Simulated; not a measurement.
## Run report: BN, geometry relaxation (part 1 of 3)

- system: BN (P1, 8 atoms in the cell)
- method: DFT PBE+D3(BJ), scalar-relativistic, plane waves, PAW, no spin polarisation

The structure derives from an entry of the Crystallography Open Database. It belongs to a series of runs on one base structure; here: all atoms moved at random, sigma 0.02 A a component, cell strained at random, sigma 0.06; relaxed back.

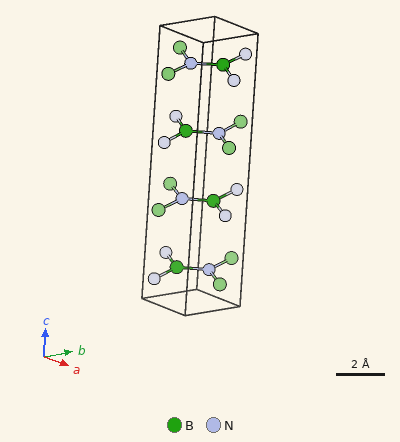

**Figure 1.** The starting structure (ball-and-stick view of the reduced cell, seen at an oblique angle; neighbours outside the cell are drawn fainter). Near neighbours in the crystal (not all of them lie inside the picture): B has 3 N at 1.34 to 1.54 Å; N has 3 B at 1.34 to 1.54 Å.

**The input**
```yaml
crystal:
  lattice:
    - [2.5137901981, 0.1142300013, 0.0111840034]
    - [-1.1579690161, 2.1295699534, -0.0940640677]
    - [0.0590502127, -0.5393860561, 13.3085305535]
  atoms:
    - { symbol: B, position: [0.3266108083, 0.6630958779, 0.1249477815] }
    - { symbol: B, position: [0.3239068614, 0.6572282726, 0.6251543208] }
    - { symbol: B, position: [0.662792932, 0.3443514129, 0.3767928363] }
    - { symbol: B, position: [0.6671343037, 0.3336303509, 0.8761558828] }
    - { symbol: "N", position: [0.344814085, 0.6661828389, 0.3755638374] }
    - { symbol: "N", position: [0.3290029268, 0.6543803098, 0.8726868278] }
    - { symbol: "N", position: [0.6681904185, 0.3462047493, 0.1245503356] }
    - { symbol: "N", position: [0.6775476643, 0.3349261877, 0.6241481778] }
basis:
  ecutwfc: 420
kpoints:
  mp_grid: { grid: [12, 12, 2] }
hamiltonian:
  xc: pbe
  dispersion: d3bj
scf:
  occupations: { method: gaussian, width: 0.05 }
output:
  forces: true
  stress: true
  eigenvalues: true
relax:
  adjacent_minimum: "off"
  f_tol: 0.01
  max_steps: 80
  cell: { stress_tol: 0.1 }
```

Machine: 1 thread of Intel Xeon (Granite Rapids), 192 GiB of memory available, shared host.

Command:
```bash
dft run input.yaml --threads 1 --pin off --max-ram 2560MiB --backend cpu --events-out ev --progress --plain --runs-dir out
```

**Output**
```
Engine: dft, x86_64-unknown-linux-gnu
Pseudopotentials: kind: paw
Pseudopotential: B, paw, valence charge 3, recommended cutoff 420 eV (normal), B.paw
Pseudopotential: N, paw, valence charge 5, recommended cutoff 420 eV (normal), N.paw
Functional definition: PBE
  parameter kappa = 0.804
  parameter beta = 0.06672455060314922
  exchange = pbe_x(kappa = kappa, mu = beta*pi^2/3)
  correlation = pbe_c(beta = beta)
Crystal: 8 atoms, lattice volume = 72.882 Å³
Basis set: ecut = 420 eV, 1425 PW (Γ), exchange–correlation on 36×36×180 points (8 copies of the dense FFT grid, shifted against one another)
Bands: 24, of which v1, the nominal top of the filled ones, is band 16 counted from 1 (15 counted from 0)
Symmetry: 1 space group operations
Space group: P1 (ITA 1), of the structure as read, at distance tolerance 4.2e-5 Å
k-points: 148 of 288 (time reversal used)
Non-local potential: B, projectors of the file, l = 0: 2, l = 1: 2, l = 2: 1
Non-local potential: N, projectors of the file, l = 0: 2, l = 1: 2, l = 2: 1
PAW form: soft (Blöchl's): semilocal exchange-correlation on the pseudo side does not see the compensation charge
PAW one-centre angular grid: B, 110 points (default); XC on 64 Gauss nodes
PAW one-centre angular grid: N, 110 points (default); XC on 64 Gauss nodes
Initial density: superposition of atomic densities (neutral atoms: chi_scale 0, normalization atom), corrected by the library's trained network
Initial wavefunctions: pseudopotential atomic-orbital guess
Functional: x = pbe(κ = 0.804, μ = 0.2195149727645171), c = pbe(β = 0.06672455060314922)
SCF iter   1: F=—  HF=-2169.828776 eV  |F-HF|=—  |Δ(HF+E_count)|=         —  Δρ=1.95e-3  dr2=1.31e-3  ethr=1.77e-3  ⟨swp⟩=6.6  Hψ=18483  notcnv=0  defer=19
preconditioner: auto → none  [insulator: Δε(μ)=3.691 eV  Ē_g=15.545 eV  σ=0.050 eV  W_gap=1.00  n_scr=10 (ndim 8)  ℏωp=24.6 eV  f_vac=0.021  D(μ)=0.00/eV (n_scr^D=0)  ε∞_Penn≈3.5]
SCF iter   2: F=—  HF=-2169.831827 eV  |F-HF|=—  |Δ(HF+E_count)|=   3.05e-3  Δρ=9.81e-4  dr2=2.87e-4  ethr=4.11e-6  ⟨swp⟩=2.2  Hψ=7121  notcnv=0  defer=109
SCF iter   3: F=—  HF=-2169.832490 eV  |F-HF|=—  |Δ(HF+E_count)|=   6.63e-4  Δρ=4.52e-4  dr2=7.62e-5  ethr=8.96e-7  ⟨swp⟩=2.0  Hψ=4959  notcnv=0  defer=109
SCF iter   4: F=—  HF=-2169.832657 eV  |F-HF|=—  |Δ(HF+E_count)|=   1.68e-4  Δρ=1.07e-4  dr2=5.31e-6  ethr=2.38e-7  ⟨swp⟩=2.0  Hψ=4767  notcnv=0  defer=109
SCF iter   5: F=—  HF=-2169.832665 eV  |F-HF|=—  |Δ(HF+E_count)|=   7.28e-6  Δρ=4.08e-5  dr2=1.04e-6  ethr=1.66e-8  ⟨swp⟩=2.0  Hψ=5218  notcnv=0  defer=109
SCF iter   6: F=-2169.832665 eV  HF=-2169.832665 eV  |F-HF|=5.81e-8  |Δ(HF+E_count)|=   6.04e-7  Δρ=1.02e-5  dr2=4.46e-8  ethr=3.13e-10  ⟨swp⟩=8.0  Hψ=18312  notcnv=0
SCF 1 converged in 6 iterations: F = -2169.832665 eV  dr2 = 4.46e-8
  greatest PAW one-centre occupation: 0.799 electrons in one spin orbital (limit 2), on the N atom at site 4 (counted from 0), in its partial waves of l = 0
relax step   1: F+E_penalty+E_count = -2169.83266524 eV  Δ(F+E_penalty+E_count) = +0.000e0 eV  max|allowed force component| = 3.625e0 eV/Å  Δτ_max = 0.0000 Å  P = -0.445 GPa  Ω = 72.882 Å³  (6 SCF iters, dr2 threshold 1.00e-7 eV, accepted)
Crystal: 8 atoms, lattice volume = 72.707 Å³
Basis set: ecut = 420 eV, 1421 PW (Γ), exchange–correlation on 36×36×180 points (8 copies of the dense FFT grid, shifted against one another)
Initial density: handed on by an earlier stage of this run
Initial wavefunctions: those handed on with the density
iter 1 solved again at ethr=1.12e-3 eV; its pass at ethr=3.10e-3 eV (dr2=3.60e-1 eV) is discarded
SCF iter   1: F=—  HF=-2170.666834 eV  |F-HF|=—  |Δ(HF+E_count)|=         —  Δρ=3.02e-2  dr2=3.65e-1  ethr=1.12e-3  ⟨swp⟩=1.2  Hψ=21907  notcnv=0
preconditioner: auto → none  [insulator: Δε(μ)=3.997 eV  Ē_g=15.747 eV  σ=0.050 eV  W_gap=1.00  n_scr=10 (ndim 8)  ℏωp=24.6 eV  f_vac=0.019  D(μ)=0.00/eV (n_scr^D=0)  ε∞_Penn≈3.4]
SCF iter   2: F=—  HF=-2170.591700 eV  |F-HF|=—  |Δ(HF+E_count)|=   7.51e-2  Δρ=1.36e-2  dr2=6.62e-2  ethr=1.12e-3  ⟨swp⟩=2.3  Hψ=6686  notcnv=0  defer=30
SCF iter   3: F=—  HF=-2170.588949 eV  |F-HF|=—  |Δ(HF+E_count)|=   2.75e-3  Δρ=5.55e-3  dr2=2.19e-2  ethr=2.07e-4  ⟨swp⟩=2.4  Hψ=6849  notcnv=0  defer=542
SCF iter   4: F=—  HF=-2170.584881 eV  |F-HF|=—  |Δ(HF+E_count)|=   4.07e-3  Δρ=1.37e-3  dr2=6.54e-4  ethr=6.83e-5  ⟨swp⟩=2.1  Hψ=5182  notcnv=0  defer=545
SCF iter   5: F=—  HF=-2170.584906 eV  |F-HF|=—  |Δ(HF+E_count)|=   2.51e-5  Δρ=4.80e-4  dr2=1.25e-4  ethr=2.04e-6  ⟨swp⟩=2.1  Hψ=6130  notcnv=0  defer=545
SCF iter   6: F=—  HF=-2170.584887 eV  |F-HF|=—  |Δ(HF+E_count)|=   1.97e-5  Δρ=9.31e-5  dr2=1.76e-6  ethr=3.89e-7  ⟨swp⟩=2.0  Hψ=5061  notcnv=0  defer=545
SCF iter   7: F=-2170.584888 eV  HF=-2170.584888 eV  |F-HF|=5.76e-7  |Δ(HF+E_count)|=   1.72e-6  Δρ=2.51e-5  dr2=7.60e-7  ethr=2.50e-9  ⟨swp⟩=9.2  Hψ=18673  notcnv=0
SCF 2 converged in 7 iterations: F = -2170.584888 eV  dr2 = 7.60e-7
  greatest PAW one-centre occupation: 0.797 electrons in one spin orbital (limit 2), on the N atom at site 4 (counted from 0), in its partial waves of l = 0
relax step   2: F+E_penalty+E_count = -2170.58488766 eV  Δ(F+E_penalty+E_count) = -7.522e-1 eV  max|allowed force component| = 2.212e0 eV/Å  Δτ_max = 0.1160 Å  P = -1.708 GPa  Ω = 72.707 Å³  energy of the carried Pulay correction = +6.508e-4 eV  (7 SCF iters, dr2 threshold 8.00e-7 eV, accepted)
Crystal: 8 atoms, lattice volume = 72.057 Å³
Basis set: ecut = 420 eV, 1401 PW (Γ), exchange–correlation on 36×36×180 points (8 copies of the dense FFT grid, shifted against one another)
iter 1 solved again at ethr=2.49e-3 eV; its pass at ethr=3.10e-3 eV (dr2=7.98e-1 eV) is discarded
SCF iter   1: F=—  HF=-2170.920444 eV  |F-HF|=—  |Δ(HF+E_count)|=         —  Δρ=3.61e-2  dr2=8.05e-1  ethr=2.49e-3  ⟨swp⟩=1.1  Hψ=21602  notcnv=0
preconditioner: auto → none  [insulator: Δε(μ)=4.133 eV  Ē_g=15.894 eV  σ=0.050 eV  W_gap=1.00  n_scr=10 (ndim 8)  ℏωp=24.7 eV  f_vac=0.045  D(μ)=0.00/eV (n_scr^D=0)  ε∞_Penn≈3.4]
SCF iter   2: F=—  HF=-2170.747311 eV  |F-HF|=—  |Δ(HF+E_count)|=   1.73e-1  Δρ=1.35e-2  dr2=1.87e-1  ethr=2.49e-3  ⟨swp⟩=3.2  Hψ=9527  notcnv=0  defer=232
SCF iter   3: F=—  HF=-2170.708710 eV  |F-HF|=—  |Δ(HF+E_count)|=   3.86e-2  Δρ=8.74e-3  dr2=2.64e-2  ethr=5.85e-4  ⟨swp⟩=2.4  Hψ=6344  notcnv=0  defer=538
SCF iter   4: F=—  HF=-2170.707866 eV  |F-HF|=—  |Δ(HF+E_count)|=   8.43e-4  Δρ=3.24e-3  dr2=4.41e-3  ethr=8.26e-5  ⟨swp⟩=2.9  Hψ=6756  notcnv=0  defer=538
SCF iter   5: F=—  HF=-2170.707506 eV  |F-HF|=—  |Δ(HF+E_count)|=   3.60e-4  Δρ=8.40e-4  dr2=1.84e-4  ethr=1.38e-5  ⟨swp⟩=2.8  Hψ=5171  notcnv=0  defer=538
SCF iter   6: F=—  HF=-2170.707565 eV  |F-HF|=—  |Δ(HF+E_count)|=   5.93e-5  Δρ=1.55e-4  dr2=8.73e-6  ethr=5.75e-7  ⟨swp⟩=2.4  Hψ=4595  notcnv=0  defer=539
SCF iter   7: F=—  HF=-2170.707570 eV  |F-HF|=—  |Δ(HF+E_count)|=   4.78e-6  Δρ=4.86e-5  dr2=1.04e-6  ethr=2.73e-8  ⟨swp⟩=2.0  Hψ=4895  notcnv=0  defer=539
SCF iter   8: F=-2170.707571 eV  HF=-2170.707571 eV  |F-HF|=1.90e-8  |Δ(HF+E_count)|=   4.75e-7  Δρ=9.44e-6  dr2=4.03e-8  ethr=2.50e-9  ⟨swp⟩=10.7  Hψ=19164  notcnv=0
SCF 3 converged in 8 iterations: F = -2170.707571 eV  dr2 = 4.03e-8
relax step   3: F+E_penalty+E_count = -2170.70757057 eV  Δ(F+E_penalty+E_count) = -1.227e-1 eV  max|allowed force component| = 7.456e-1 eV/Å  Δτ_max = 0.1949 Å  P = +0.774 GPa  Ω = 72.057 Å³  energy of the carried Pulay correction = +3.088e-3 eV  (8 SCF iters, dr2 threshold 8.00e-7 eV, accepted)
Crystal: 8 atoms, lattice volume = 71.870 Å³
Basis set: ecut = 420 eV, 1397 PW (Γ), exchange–correlation on 36×36×180 points (8 copies of the dense FFT grid, shifted against one another)
iter 1 solved again at ethr=1.00e-3 eV; its pass at ethr=3.10e-3 eV (dr2=3.21e-1 eV) is discarded
SCF iter   1: F=—  HF=-2170.824647 eV  |F-HF|=—  |Δ(HF+E_count)|=         —  Δρ=2.06e-2  dr2=3.23e-1  ethr=1.00e-3  ⟨swp⟩=1.3  Hψ=21207  notcnv=0
preconditioner: auto → none  [insulator: Δε(μ)=4.173 eV  Ē_g=15.845 eV  σ=0.050 eV  W_gap=1.00  n_scr=10 (ndim 8)  ℏωp=24.8 eV  f_vac=0.018  D(μ)=0.00/eV (n_scr^D=0)  ε∞_Penn≈3.4]
SCF iter   2: F=—  HF=-2170.756495 eV  |F-HF|=—  |Δ(HF+E_count)|=   6.82e-2  Δρ=6.78e-3  dr2=7.81e-2  ethr=1.00e-3  ⟨swp⟩=3.0  Hψ=8407  notcnv=0  defer=154
SCF iter   3: F=—  HF=-2170.738767 eV  |F-HF|=—  |Δ(HF+E_count)|=   1.77e-2  Δρ=4.96e-3  dr2=8.59e-3  ethr=2.44e-4  ⟨swp⟩=2.5  Hψ=5900  notcnv=0  defer=536
SCF iter   4: F=—  HF=-2170.738923 eV  |F-HF|=—  |Δ(HF+E_count)|=   1.56e-4  Δρ=1.33e-3  dr2=1.02e-3  ethr=2.68e-5  ⟨swp⟩=2.5  Hψ=5610  notcnv=0  defer=541
SCF iter   5: F=—  HF=-2170.738842 eV  |F-HF|=—  |Δ(HF+E_count)|=   8.12e-5  Δρ=4.12e-4  dr2=4.61e-5  ethr=3.20e-6  ⟨swp⟩=2.5  Hψ=4538  notcnv=0  defer=541
SCF iter   6: F=—  HF=-2170.738870 eV  |F-HF|=—  |Δ(HF+E_count)|=   2.85e-5  Δρ=8.63e-5  dr2=2.65e-6  ethr=1.44e-7  ⟨swp⟩=2.6  Hψ=4823  notcnv=0  defer=541
SCF iter   7: F=-2170.738872 eV  HF=-2170.738872 eV  |F-HF|=9.32e-8  |Δ(HF+E_count)|=   1.72e-6  Δρ=2.72e-5  dr2=4.30e-7  ethr=2.50e-9  ⟨swp⟩=10.2  Hψ=19414  notcnv=0
SCF 4 converged in 7 iterations: F = -2170.738872 eV  dr2 = 4.30e-7
  greatest PAW one-centre occupation: 0.797 electrons in one spin orbital (limit 2), on the N atom at site 7 (counted from 0), in its partial waves of l = 0
relax step   4: F+E_penalty+E_count = -2170.73887210 eV  Δ(F+E_penalty+E_count) = -3.130e-2 eV  max|allowed force component| = 1.055e-2 eV/Å  Δτ_max = 0.1170 Å  P = +0.189 GPa  Ω = 71.870 Å³  energy of the carried Pulay correction = +3.791e-3 eV  (7 SCF iters, dr2 threshold 8.00e-7 eV, accepted)
Crystal: 8 atoms, lattice volume = 72.081 Å³
Basis set: ecut = 420 eV, 1403 PW (Γ), exchange–correlation on 36×36×180 points (8 copies of the dense FFT grid, shifted against one another)
iter 1 solved again at ethr=2.88e-5 eV; its pass at ethr=3.10e-3 eV (dr2=9.20e-3 eV) is discarded
SCF iter   1: F=—  HF=-2170.741004 eV  |F-HF|=—  |Δ(HF+E_count)|=         —  Δρ=3.81e-3  dr2=9.90e-3  ethr=2.88e-5  ⟨swp⟩=1.3  Hψ=16906  notcnv=0
preconditioner: auto → none  [insulator: Δε(μ)=4.178 eV  Ē_g=15.813 eV  σ=0.050 eV  W_gap=1.00  n_scr=10 (ndim 8)  ℏωp=24.7 eV  f_vac=0.020  D(μ)=0.00/eV (n_scr^D=0)  ε∞_Penn≈3.4]
SCF iter   2: F=—  HF=-2170.738964 eV  |F-HF|=—  |Δ(HF+E_count)|=   2.04e-3  Δρ=1.39e-3  dr2=2.37e-3  ethr=2.88e-5  ⟨swp⟩=2.4  Hψ=6490  notcnv=0  defer=9
SCF iter   3: F=—  HF=-2170.738476 eV  |F-HF|=—  |Δ(HF+E_count)|=   4.88e-4  Δρ=9.56e-4  dr2=3.18e-4  ethr=7.40e-6  ⟨swp⟩=2.3  Hψ=5020  notcnv=0  defer=13
SCF iter   4: F=—  HF=-2170.738474 eV  |F-HF|=—  |Δ(HF+E_count)|=   1.73e-6  Δρ=3.08e-4  dr2=4.04e-5  ethr=9.95e-7  ⟨swp⟩=2.0  Hψ=5293  notcnv=0  defer=13
SCF iter   5: F=—  HF=-2170.738460 eV  |F-HF|=—  |Δ(HF+E_count)|=   1.42e-5  Δρ=7.88e-5  dr2=1.71e-6  ethr=1.26e-7  ⟨swp⟩=3.0  Hψ=5718  notcnv=0  defer=13
SCF iter   6: F=-2170.738461 eV  HF=-2170.738461 eV  |F-HF|=1.90e-8  |Δ(HF+E_count)|=   9.96e-7  Δρ=1.75e-5  dr2=1.28e-7  ethr=6.68e-10  ⟨swp⟩=7.5  Hψ=17080  notcnv=0
SCF 5 converged in 6 iterations: F = -2170.738461 eV  dr2 = 1.28e-7
relax step   5: F+E_penalty+E_count = -2170.73846088 eV  Δ(F+E_penalty+E_count) = +4.112e-4 eV  max|allowed force component| = 5.194e-3 eV/Å  Δτ_max = 0.0204 Å  P = -0.219 GPa  Ω = 72.081 Å³  energy of the carried Pulay correction = +2.996e-3 eV  (6 SCF iters, dr2 threshold 2.14e-7 eV, accepted)
Crystal: 8 atoms, lattice volume = 71.938 Å³
iter 1 solved again at ethr=1.92e-6 eV; its pass at ethr=3.10e-3 eV (dr2=6.15e-4 eV) is discarded
```

Run time: the PBE+D3(BJ) cell relaxation behind this (8 atoms in its input) took 2.1 min of wall time on one thread of Intel Xeon 6975P-C (Granite Rapids). The machine was shared with other jobs. The program was a development build.
